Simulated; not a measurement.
Run report: Ti₃Ru, geometry relaxation (part 1 of 3)

The run: geometry relaxation of Ti₃Ru (8 atoms in the cell). Method and program: DFT PBEsol, scalar-relativistic, plane waves, PAW, no spin polarisation.

The structure derives from a Materials Project entry. It belongs to a series of runs on one base structure; here: 6 of 8 Ru sites taken by Ti, cell and atoms relaxed. Figures and captions count atoms from 1; the log counts them from 0 in places.

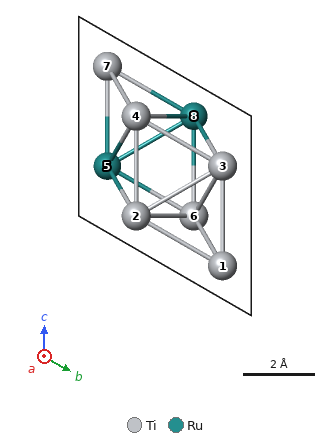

**Figure 1.** The structure as given in the input (ball-and-stick view of the cell of the calculation, along the a axis; atoms are numbered from 1 in the order of the input). An atom can appear more than once, as a periodic image.

**The input**
```yaml
crystal:
  lattice:
    - [0.0, 0.0, -4.5045648519]
    - [5.6963044557, 0.0, 0.0]
    - [-2.8481522279, -4.9331443663, 0.0]
  atoms:
    - { symbol: Ti, position: [0.75, 0.8333333333, 0.1666666667] }
    - { symbol: Ti, position: [0.75, 0.3333333333, 0.1666666667] }
    - { symbol: Ti, position: [0.75, 0.8333333333, 0.6666666667] }
    - { symbol: Ti, position: [0.75, 0.3333333333, 0.6666666667] }
    - { symbol: Ru, position: [0.25, 0.1666666667, 0.3333333333] }
    - { symbol: Ti, position: [0.25, 0.6666666667, 0.3333333333] }
    - { symbol: Ti, position: [0.25, 0.1666666667, 0.8333333333] }
    - { symbol: Ru, position: [0.25, 0.6666666667, 0.8333333333] }
basis:
  ecutwfc: 420
kpoints:
  mp_grid: { grid: [8, 6, 6] }
hamiltonian:
  xc: pbesol
scf:
  occupations: { method: gaussian, width: 0.1 }
output:
  forces: true
  stress: true
  eigenvalues: true
relax:
  adjacent_minimum: "off"
  f_tol: 0.015
  max_steps: 60
  cell: { stress_tol: 0.15 }
```

Launched with:
```bash
dft run input.yaml --threads 1 --pin off --max-ram 2560MiB --backend cpu --events-out ev --progress --plain --runs-dir out
```

**Output**
```
Engine: dft, x86_64-unknown-linux-gnu
Pseudopotentials: kind: paw
Pseudopotential: Ti, paw, valence charge 12, recommended cutoff 420 eV (normal), Ti.paw
Pseudopotential: Ru, paw, valence charge 16, recommended cutoff 420 eV (normal), Ru.paw
Functional definition: PBEsol
  exchange = pbesol_x
  correlation = pbesol_c
Crystal: 8 atoms, lattice volume = 126.581 Å³
Basis set: ecut = 420 eV, 2487 PW (Γ), exchange–correlation on 64×80×80 points (8 copies of the dense FFT grid, shifted against one another)
Bands: 63, of which v1, the nominal top of the filled ones, is band 52 counted from 1 (51 counted from 0)
Symmetry: 8 space group operations
Space group: Pmm2 (ITA 25), of the structure as read, at distance tolerance 5.0e-5 Å
k-points: 65 of 288 (time reversal used)
Non-local potential: Ti, projectors of the file, l = 0: 3, l = 1: 2, l = 2: 3, l = 3: 1
Non-local potential: Ru, projectors of the file, l = 0: 3, l = 1: 2, l = 2: 2, l = 3: 1
PAW form: soft (Blöchl's): semilocal exchange-correlation on the pseudo side does not see the compensation charge
PAW frozen core: Ti, regenerated for the run's functional, and the local potential with it (the file was generated under x = pbe(κ = 0.804, μ = 0.2195149727645171), c = pbe(β = 0.06672455060314922))
PAW frozen core: Ru, regenerated for the run's functional, and the local potential with it (the file was generated under x = pbe(κ = 0.804, μ = 0.2195149727645171), c = pbe(β = 0.06672455060314922))
PAW one-centre angular grid: Ti, 590 points (default); XC on 64 Gauss nodes
PAW one-centre angular grid: Ru, 590 points (default); XC on 64 Gauss nodes
Initial density: superposition of atomic densities (neutral atoms: chi_scale 0, normalization atom), corrected by the library's trained network
Initial wavefunctions: pseudopotential atomic-orbital guess
Functional: x = pbesol(κ = 0.804, μ = 0.12345679012345678), c = pbesol(β = 0.046)
SCF iter   1: F=—  HF=-26477.002232 eV  |F-HF|=—  |Δ(HF+E_count)|=         —  Δρ=8.57e-3  dr2=1.41e-1  ethr=1.77e-3  ⟨swp⟩=6.1  Hψ=13964  notcnv=0
preconditioner: auto → Kerker (q_TF=auto, 2.640 Å⁻¹)  [metal: Δε(μ)=0.010 eV  Ē_g=2.951 eV  σ=0.100 eV  W_gap=0.06  n_scr=44 (ndim 8)  ℏωp=20.9 eV  f_vac=0.000  D(μ)=13.75/eV (n_scr^D=192)]
SCF iter   2: F=—  HF=-26476.992206 eV  |F-HF|=—  |Δ(HF+E_count)|=   1.00e-2  Δρ=4.06e-3  dr2=3.26e-2  ethr=1.36e-4  ⟨swp⟩=1.1  Hψ=4749  notcnv=0
SCF iter   3: F=—  HF=-26476.987350 eV  |F-HF|=—  |Δ(HF+E_count)|=   4.86e-3  Δρ=8.87e-4  dr2=1.04e-3  ethr=3.14e-5  ⟨swp⟩=2.0  Hψ=4917  notcnv=0
SCF iter   4: F=—  HF=-26476.987138 eV  |F-HF|=—  |Δ(HF+E_count)|=   2.12e-4  Δρ=2.96e-4  dr2=1.46e-4  ethr=1.00e-6  ⟨swp⟩=2.0  Hψ=5258  notcnv=0
SCF iter   5: F=—  HF=-26476.987114 eV  |F-HF|=—  |Δ(HF+E_count)|=   2.47e-5  Δρ=5.94e-5  dr2=3.77e-6  ethr=1.41e-7  ⟨swp⟩=2.0  Hψ=5685  notcnv=0
SCF iter   6: F=—  HF=-26476.987057 eV  |F-HF|=—  |Δ(HF+E_count)|=   5.66e-5  Δρ=1.29e-5  dr2=1.98e-7  ethr=3.62e-9  ⟨swp⟩=2.1  Hψ=7132  notcnv=0  defer=3
SCF iter   7: F=-26476.987057 eV  HF=-26476.987057 eV  |F-HF|=1.41e-8  |Δ(HF+E_count)|=   1.73e-8  Δρ=3.38e-6  dr2=1.83e-8  ethr=9.62e-11  ⟨swp⟩=8.8  Hψ=13685  notcnv=0
SCF 1 converged in 7 iterations: F = -26476.987057 eV  dr2 = 1.83e-8
  greatest PAW one-centre occupation: 0.999 electrons in one spin orbital (limit 2), on the Ti atom at site 3 (counted from 0), in its partial waves of l = 0
relax step   1: F+E_penalty+E_count = -26476.98705683 eV  Δ(F+E_penalty+E_count) = +0.000e0 eV  max|allowed force component| = 4.555e-1 eV/Å  Δτ_max = 0.0000 Å  P = -4.386 GPa  Ω = 126.581 Å³  (7 SCF iters, dr2 threshold 1.00e-7 eV, accepted)
Crystal: 8 atoms, lattice volume = 119.226 Å³
Basis set: ecut = 420 eV, 2341 PW (Γ), exchange–correlation on 64×80×80 points (8 copies of the dense FFT grid, shifted against one another)
Initial density: handed on by an earlier stage of this run
Initial wavefunctions: those handed on with the density
iter 1 solved again at ethr=2.61e-3 eV; its pass at ethr=3.10e-3 eV (dr2=2.71e0 eV) is discarded
SCF iter   1: F=—  HF=-26477.493781 eV  |F-HF|=—  |Δ(HF+E_count)|=         —  Δρ=3.05e-2  dr2=2.72e0  ethr=2.61e-3  ⟨swp⟩=1.0  Hψ=20885  notcnv=0
preconditioner: auto → Kerker (q_TF=auto, 2.667 Å⁻¹)  [metal: Δε(μ)=0.004 eV  Ē_g=3.167 eV  σ=0.100 eV  W_gap=0.02  n_scr=34 (ndim 8)  ℏωp=21.5 eV  f_vac=0.000  D(μ)=12.67/eV (n_scr^D=152)]
SCF iter   2: F=—  HF=-26477.281736 eV  |F-HF|=—  |Δ(HF+E_count)|=   2.12e-1  Δρ=1.23e-2  dr2=5.12e-1  ethr=2.61e-3  ⟨swp⟩=2.3  Hψ=4673  notcnv=0
SCF iter   3: F=—  HF=-26477.218420 eV  |F-HF|=—  |Δ(HF+E_count)|=   6.33e-2  Δρ=2.28e-3  dr2=1.47e-2  ethr=4.92e-4  ⟨swp⟩=2.2  Hψ=5349  notcnv=0
SCF iter   4: F=—  HF=-26477.215766 eV  |F-HF|=—  |Δ(HF+E_count)|=   2.65e-3  Δρ=5.06e-4  dr2=4.36e-4  ethr=1.41e-5  ⟨swp⟩=2.0  Hψ=5616  notcnv=0  defer=4
SCF iter   5: F=—  HF=-26477.215636 eV  |F-HF|=—  |Δ(HF+E_count)|=   1.30e-4  Δρ=1.43e-4  dr2=2.96e-5  ethr=4.19e-7  ⟨swp⟩=2.0  Hψ=7267  notcnv=0  defer=4
SCF iter   6: F=—  HF=-26477.215631 eV  |F-HF|=—  |Δ(HF+E_count)|=   5.04e-6  Δρ=3.84e-5  dr2=2.04e-6  ethr=2.85e-8  ⟨swp⟩=2.0  Hψ=5287  notcnv=0  defer=4
SCF iter   7: F=-26477.215630 eV  HF=-26477.215631 eV  |F-HF|=2.36e-7  |Δ(HF+E_count)|=   2.62e-7  Δρ=1.30e-5  dr2=3.00e-7  ethr=7.69e-10  ⟨swp⟩=8.8  Hψ=18233  notcnv=0
the search or the solves at the SCF's close seem to have found levels that the self-consistency loop had missed (the run counts 5). By its estimate they hold under 1e-12 electrons; where the run keeps them, the occupations were computed again with them
SCF 2 converged in 7 iterations: F = -26477.215630 eV  dr2 = 3.00e-7
  greatest PAW one-centre occupation: 0.999 electrons in one spin orbital (limit 2), on the Ru atom at site 7 (counted from 0), in its partial waves of l = 0
relax step   2: F+E_penalty+E_count = -26477.21563048 eV  Δ(F+E_penalty+E_count) = -2.286e-1 eV  max|allowed force component| = 4.660e-1 eV/Å  Δτ_max = 0.0785 Å  P = +5.855 GPa  Ω = 119.226 Å³  energy of the carried Pulay correction = +8.366e-4 eV  (7 SCF iters, dr2 threshold 8.00e-7 eV, accepted)
Crystal: 8 atoms, lattice volume = 122.213 Å³
Basis set: ecut = 420 eV, 2395 PW (Γ), exchange–correlation on 64×80×80 points (8 copies of the dense FFT grid, shifted against one another)
iter 1 solved again at ethr=5.45e-4 eV; its pass at ethr=3.10e-3 eV (dr2=5.67e-1 eV) is discarded
SCF iter   1: F=—  HF=-26477.642286 eV  |F-HF|=—  |Δ(HF+E_count)|=         —  Δρ=1.50e-2  dr2=5.73e-1  ethr=5.45e-4  ⟨swp⟩=1.0  Hψ=22076  notcnv=0
preconditioner: auto → Kerker (q_TF=auto, 2.656 Å⁻¹)  [metal: Δε(μ)=0.007 eV  Ē_g=3.222 eV  σ=0.100 eV  W_gap=0.04  n_scr=34 (ndim 8)  ℏωp=21.2 eV  f_vac=0.000  D(μ)=13.02/eV (n_scr^D=164)]
SCF iter   2: F=—  HF=-26477.579149 eV  |F-HF|=—  |Δ(HF+E_count)|=   6.31e-2  Δρ=7.22e-3  dr2=1.37e-1  ethr=5.45e-4  ⟨swp⟩=2.1  Hψ=4486  notcnv=0
SCF iter   3: F=—  HF=-26477.554159 eV  |F-HF|=—  |Δ(HF+E_count)|=   2.50e-2  Δρ=1.32e-3  dr2=3.52e-3  ethr=1.32e-4  ⟨swp⟩=2.0  Hψ=5402  notcnv=0
SCF iter   4: F=—  HF=-26477.553459 eV  |F-HF|=—  |Δ(HF+E_count)|=   7.00e-4  Δρ=2.91e-4  dr2=1.46e-4  ethr=3.39e-6  ⟨swp⟩=2.0  Hψ=5546  notcnv=0
SCF iter   5: F=—  HF=-26477.553351 eV  |F-HF|=—  |Δ(HF+E_count)|=   1.09e-4  Δρ=1.01e-4  dr2=1.10e-5  ethr=1.40e-7  ⟨swp⟩=2.0  Hψ=7393  notcnv=0
SCF iter   6: F=—  HF=-26477.553348 eV  |F-HF|=—  |Δ(HF+E_count)|=   2.16e-6  Δρ=2.74e-5  dr2=8.18e-7  ethr=1.06e-8  ⟨swp⟩=2.0  Hψ=5513  notcnv=0
SCF iter   7: F=-26477.553348 eV  HF=-26477.553348 eV  |F-HF|=2.39e-8  |Δ(HF+E_count)|=   1.06e-7  Δρ=6.39e-6  dr2=4.44e-8  ethr=7.69e-10  ⟨swp⟩=7.1  Hψ=17485  notcnv=0
SCF 3 converged in 7 iterations: F = -26477.553348 eV  dr2 = 4.44e-8
relax step   3: F+E_penalty+E_count = -26477.55334828 eV  Δ(F+E_penalty+E_count) = -3.377e-1 eV  max|allowed force component| = 9.030e-1 eV/Å  Δτ_max = 0.0768 Å  P = +1.436 GPa  Ω = 122.213 Å³  energy of the carried Pulay correction = +4.909e-4 eV  (7 SCF iters, dr2 threshold 8.00e-7 eV, accepted)
Crystal: 8 atoms, lattice volume = 124.787 Å³
Basis set: ecut = 420 eV, 2431 PW (Γ), exchange–correlation on 64×80×80 points (8 copies of the dense FFT grid, shifted against one another)
iter 1 solved again at ethr=6.05e-4 eV; its pass at ethr=3.10e-3 eV (dr2=6.29e-1 eV) is discarded
SCF iter   1: F=—  HF=-26478.338741 eV  |F-HF|=—  |Δ(HF+E_count)|=         —  Δρ=2.00e-2  dr2=6.30e-1  ethr=6.05e-4  ⟨swp⟩=1.0  Hψ=23350  notcnv=0
preconditioner: auto → Kerker (q_TF=auto, 2.647 Å⁻¹)  [metal: Δε(μ)=0.001 eV  Ē_g=3.230 eV  σ=0.100 eV  W_gap=0.00  n_scr=34 (ndim 8)  ℏωp=21.0 eV  f_vac=0.000  D(μ)=13.49/eV (n_scr^D=172)]
SCF iter   2: F=—  HF=-26478.230811 eV  |F-HF|=—  |Δ(HF+E_count)|=   1.08e-1  Δρ=1.08e-2  dr2=1.67e-1  ethr=6.05e-4  ⟨swp⟩=2.3  Hψ=4804  notcnv=0  defer=1
SCF iter   3: F=—  HF=-26478.190669 eV  |F-HF|=—  |Δ(HF+E_count)|=   4.01e-2  Δρ=2.04e-3  dr2=3.33e-3  ethr=1.60e-4  ⟨swp⟩=2.0  Hψ=7523  notcnv=0  defer=1
SCF iter   4: F=—  HF=-26478.190382 eV  |F-HF|=—  |Δ(HF+E_count)|=   2.88e-4  Δρ=5.31e-4  dr2=3.86e-4  ethr=3.21e-6  ⟨swp⟩=2.4  Hψ=6745  notcnv=0  defer=1
SCF iter   5: F=—  HF=-26478.190222 eV  |F-HF|=—  |Δ(HF+E_count)|=   1.59e-4  Δρ=1.66e-4  dr2=2.51e-5  ethr=3.71e-7  ⟨swp⟩=2.1  Hψ=6525  notcnv=0  defer=1
SCF iter   6: F=—  HF=-26478.190218 eV  |F-HF|=—  |Δ(HF+E_count)|=   3.94e-6  Δρ=3.61e-5  dr2=1.86e-6  ethr=2.42e-8  ⟨swp⟩=2.0  Hψ=7190  notcnv=0  defer=1
SCF iter   7: F=-26478.190218 eV  HF=-26478.190218 eV  |F-HF|=7.40e-8  |Δ(HF+E_count)|=   4.14e-7  Δρ=1.15e-5  dr2=1.36e-7  ethr=7.69e-10  ⟨swp⟩=7.3  Hψ=18063  notcnv=0
the search or the solves at the SCF's close seem to have found levels that the self-consistency loop had missed (the run counts 1). By its estimate they hold under 1e-12 electrons; where the run keeps them, the occupations were computed again with them
SCF 4 converged in 7 iterations: F = -26478.190218 eV  dr2 = 1.36e-7
relax step   4: F+E_penalty+E_count = -26478.19021784 eV  Δ(F+E_penalty+E_count) = -6.369e-1 eV  max|allowed force component| = 1.036e0 eV/Å  Δτ_max = 0.1258 Å  P = -3.689 GPa  Ω = 124.787 Å³  energy of the carried Pulay correction = +1.996e-4 eV  (7 SCF iters, dr2 threshold 8.00e-7 eV, accepted)
Crystal: 8 atoms, lattice volume = 121.561 Å³
Basis set: ecut = 420 eV, 2391 PW (Γ), exchange–correlation on 64×80×80 points (8 copies of the dense FFT grid, shifted against one another)
iter 1 solved again at ethr=1.09e-3 eV; its pass at ethr=3.10e-3 eV (dr2=1.14e0 eV) is discarded
SCF iter   1: F=—  HF=-26479.022716 eV  |F-HF|=—  |Δ(HF+E_count)|=         —  Δρ=2.77e-2  dr2=1.14e0  ethr=1.09e-3  ⟨swp⟩=1.1  Hψ=25014  notcnv=0
preconditioner: auto → Kerker (q_TF=auto, 2.658 Å⁻¹)  [metal: Δε(μ)=0.001 eV  Ē_g=3.327 eV  σ=0.100 eV  W_gap=0.01  n_scr=34 (ndim 8)  ℏωp=21.3 eV  f_vac=0.000  D(μ)=14.27/eV (n_scr^D=196)]
SCF iter   2: F=—  HF=-26478.866384 eV  |F-HF|=—  |Δ(HF+E_count)|=   1.56e-1  Δρ=1.40e-2  dr2=2.44e-1  ethr=1.09e-3  ⟨swp⟩=2.0  Hψ=4773  notcnv=0
SCF iter   3: F=—  HF=-26478.818805 eV  |F-HF|=—  |Δ(HF+E_count)|=   4.76e-2  Δρ=2.75e-3  dr2=6.29e-3  ethr=2.35e-4  ⟨swp⟩=2.1  Hψ=7592  notcnv=0
SCF iter   4: F=—  HF=-26478.818081 eV  |F-HF|=—  |Δ(HF+E_count)|=   7.24e-4  Δρ=6.16e-4  dr2=5.96e-4  ethr=6.05e-6  ⟨swp⟩=2.0  Hψ=5255  notcnv=0
SCF iter   5: F=—  HF=-26478.817933 eV  |F-HF|=—  |Δ(HF+E_count)|=   1.48e-4  Δρ=2.48e-4  dr2=8.32e-5  ethr=5.73e-7  ⟨swp⟩=2.0  Hψ=5255  notcnv=0
SCF iter   6: F=—  HF=-26478.817923 eV  |F-HF|=—  |Δ(HF+E_count)|=   1.00e-5  Δρ=6.26e-5  dr2=6.65e-6  ethr=8.00e-8  ⟨swp⟩=2.0  Hψ=5144  notcnv=0
SCF iter   7: F=-26478.817922 eV  HF=-26478.817922 eV  |F-HF|=1.99e-7  |Δ(HF+E_count)|=   1.08e-6  Δρ=1.66e-5  dr2=2.89e-7  ethr=7.69e-10  ⟨swp⟩=8.8  Hψ=20496  notcnv=0
the search or the solves at the SCF's close seem to have found levels that the self-consistency loop had missed (the run counts 1). By its estimate they hold under 1e-12 electrons; where the run keeps them, the occupations were computed again with them
SCF 5 converged in 7 iterations: F = -26478.817922 eV  dr2 = 2.89e-7
  greatest PAW one-centre occupation: 0.999 electrons in one spin orbital (limit 2), on the Ti atom at site 6 (counted from 0), in its partial waves of l = 0
relax step   5: F+E_penalty+E_count = -26478.81792161 eV  Δ(F+E_penalty+E_count) = -6.277e-1 eV  max|allowed force component| = 3.535e-1 eV/Å  Δτ_max = 0.2000 Å  P = -1.636 GPa  Ω = 121.561 Å³  energy of the carried Pulay correction = +5.657e-4 eV  (7 SCF iters, dr2 threshold 8.00e-7 eV, accepted)
Crystal: 8 atoms, lattice volume = 119.979 Å³
Basis set: ecut = 420 eV, 2339 PW (Γ), exchange–correlation on 64×80×80 points (8 copies of the dense FFT grid, shifted against one another)
iter 1 solved again at ethr=3.02e-4 eV; its pass at ethr=3.10e-3 eV (dr2=3.14e-1 eV) is discarded
SCF iter   1: F=—  HF=-26478.938234 eV  |F-HF|=—  |Δ(HF+E_count)|=         —  Δρ=1.18e-2  dr2=3.15e-1  ethr=3.02e-4  ⟨swp⟩=1.0  Hψ=24068  notcnv=0
preconditioner: auto → Kerker (q_TF=auto, 2.664 Å⁻¹)  [metal: Δε(μ)=0.001 eV  Ē_g=3.386 eV  σ=0.100 eV  W_gap=0.01  n_scr=34 (ndim 8)  ℏωp=21.4 eV  f_vac=0.000  D(μ)=14.22/eV (n_scr^D=196)]
SCF iter   2: F=—  HF=-26478.913071 eV  |F-HF|=—  |Δ(HF+E_count)|=   2.52e-2  Δρ=4.76e-3  dr2=4.50e-2  ethr=3.02e-4  ⟨swp⟩=1.2  Hψ=4107  notcnv=0
SCF iter   3: F=—  HF=-26478.908130 eV  |F-HF|=—  |Δ(HF+E_count)|=   4.94e-3  Δρ=1.05e-3  dr2=1.01e-3  ethr=4.33e-5  ⟨swp⟩=1.8  Hψ=4261  notcnv=0
SCF iter   4: F=—  HF=-26478.908051 eV  |F-HF|=—  |Δ(HF+E_count)|=   7.83e-5  Δρ=1.99e-4  dr2=7.06e-5  ethr=9.72e-7  ⟨swp⟩=2.0  Hψ=5384  notcnv=0
SCF iter   5: F=—  HF=-26478.907991 eV  |F-HF|=—  |Δ(HF+E_count)|=   6.05e-5  Δρ=5.55e-5  dr2=4.30e-6  ethr=6.79e-8  ⟨swp⟩=2.1  Hψ=7024  notcnv=0
SCF iter   6: F=-26478.907990 eV  HF=-26478.907990 eV  |F-HF|=4.08e-7  |Δ(HF+E_count)|=   5.14e-7  Δρ=1.69e-5  dr2=4.72e-7  ethr=7.69e-10  ⟨swp⟩=8.2  Hψ=18463  notcnv=0
the search or the solves at the SCF's close seem to have found levels that the self-consistency loop had missed (the run counts 1). By its estimate they hold under 1e-12 electrons; where the run keeps them, the occupations were computed again with them
SCF 6 converged in 6 iterations: F = -26478.907990 eV  dr2 = 4.72e-7
relax step   6: F+E_penalty+E_count = -26478.90798991 eV  Δ(F+E_penalty+E_count) = -9.007e-2 eV  max|allowed force component| = 2.224e-1 eV/Å  Δτ_max = 0.0414 Å  P = +0.333 GPa  Ω = 119.979 Å³  energy of the carried Pulay correction = +7.487e-4 eV  (6 SCF iters, dr2 threshold 8.00e-7 eV, accepted)
Crystal: 8 atoms, lattice volume = 121.422 Å³
Basis set: ecut = 420 eV, 2379 PW (Γ), exchange–correlation on 64×80×80 points (8 copies of the dense FFT grid, shifted against one another)
iter 1 solved again at ethr=1.25e-4 eV; its pass at ethr=3.10e-3 eV (dr2=1.30e-1 eV) is discarded
```
